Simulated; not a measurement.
# SrO: anisotropic transport of electrons

SrO, hexagonal, space group P6₃/mmc (No. 194), with a = 4.187 Å and c = 5.046 Å. The plot compares the c axis with directions perpendicular to it, at 300 K. Bands from the unnamed code (LDA, 18 × 18 × 12 k-points) were interpolated to a fine mesh. The Boltzmann equation is solved for rigid bands with a constant relaxation time τ.

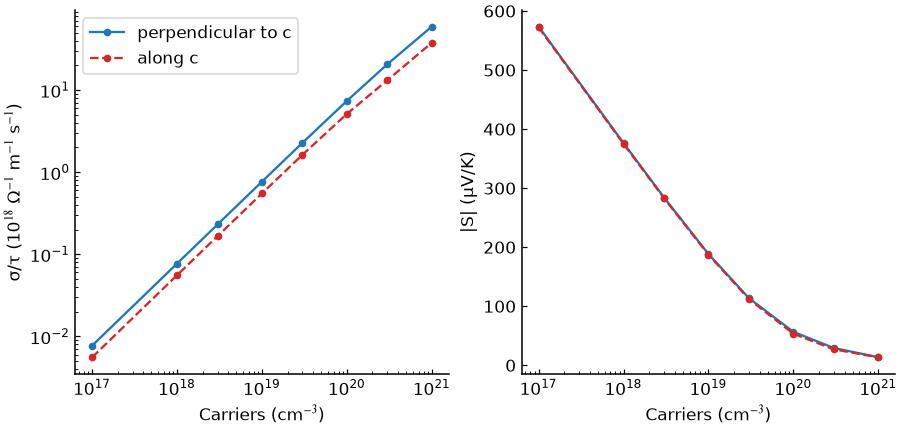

At 10²⁰ electrons per cm³ σ/τ is 1.4 times as large perpendicular to c as along it, while |S| differs by 3 µV/K (57 perpendicular to c, 53 along it). The ratio is that of σ/τ; a relaxation time that depends on direction would change it. SrO normally takes another structure (Fm3̄m).

Values given without a source come from calculations.

Wall times in the study that this comes from, which may hold more runs than are used here (unnamed code, LDA, SrO, 4 atoms, k-mesh 6×6×4, cutoff 1142.9 eV), all on 4 threads of Arm Neoverse V2, shared host:

| run | dense mesh | runs | wall time |
| --- | --- | --- | --- |
| SCF | – | 2 | 1.7 to 2.1 s each |
| SCF, dense-mesh levels and bands, from a saved state | 18×18×12 | 1 | 21 s |
| SCF and states at listed k-points, from a saved state | – | 1 | 16 s |
